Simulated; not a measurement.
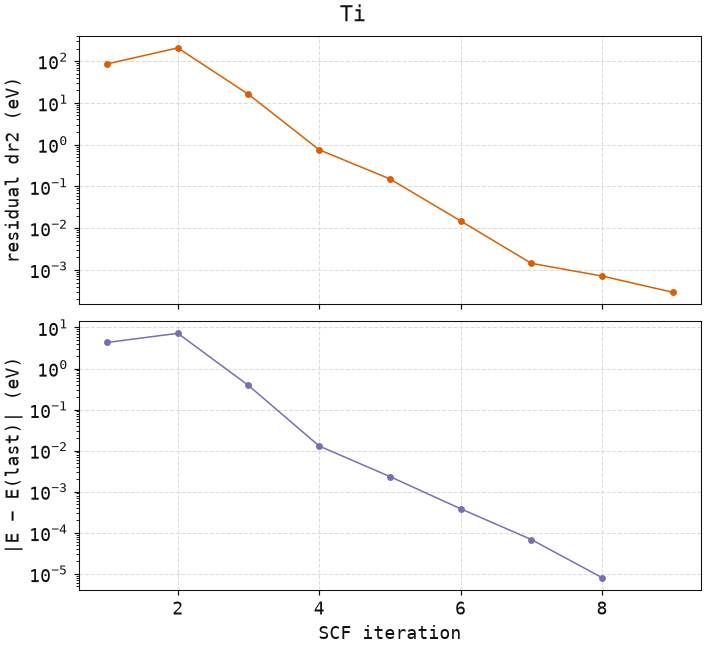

The plot shows the SCF iterations of a calculation: density residual dr2, distance of the Harris–Foulkes energy from its last value.

Ti (4 atoms in the cell), run with an electronic-structure code.

```
crystal:
  lattice:
    - [-1.641, 1.641, -1.641]
    - [-1.641, -1.641, 1.641]
    - [0.0, 10.8066406871, 10.8066406871]
  atoms:
    - { symbol: Ti, position: [0.0, 0.0, 0.5314787607] }
    - { symbol: Ti, position: [0.5, 0.5, 0.0759255372] }
    - { symbol: Ti, position: [0.0, 0.0, 0.2277766117] }
    - { symbol: Ti, position: [0.5, 0.5, 0.3796276862] }
basis:
  ecutwfc: 420
kpoints:
  mp_grid: { grid: [17, 17, 5] }
hamiltonian:
  xc: pbesol
  pseudopotentials: { kind: paw_fr }
scf:
  occupations: { method: gaussian, width: 0.15 }
output:
  forces: true
  eigenvalues: true
  stress: true
magnetization:
  noncollinear: true
  spin_orbit: true
```

Command:
```bash
dft run input.yaml --threads 2 --pin off --max-ram 5120MiB --backend cpu --events-out ev --progress --plain --runs-dir out
```

Q: Did the calculation converge?

A: It did not finish: the time limit cut it off after 9 iterations. The residual is still falling at the last step (down to 2.9 × 10⁻⁴). From the first spectrum the program read the system as a metal and chose the LDOS preconditioner.

Run time: the run behind this (4 atoms in its input) was stopped at its time limit after 2.2 min of wall time on 2 threads of Arm Neoverse V1, with a peak memory of 2.2 GiB. The host was shared, and the program was a development build.
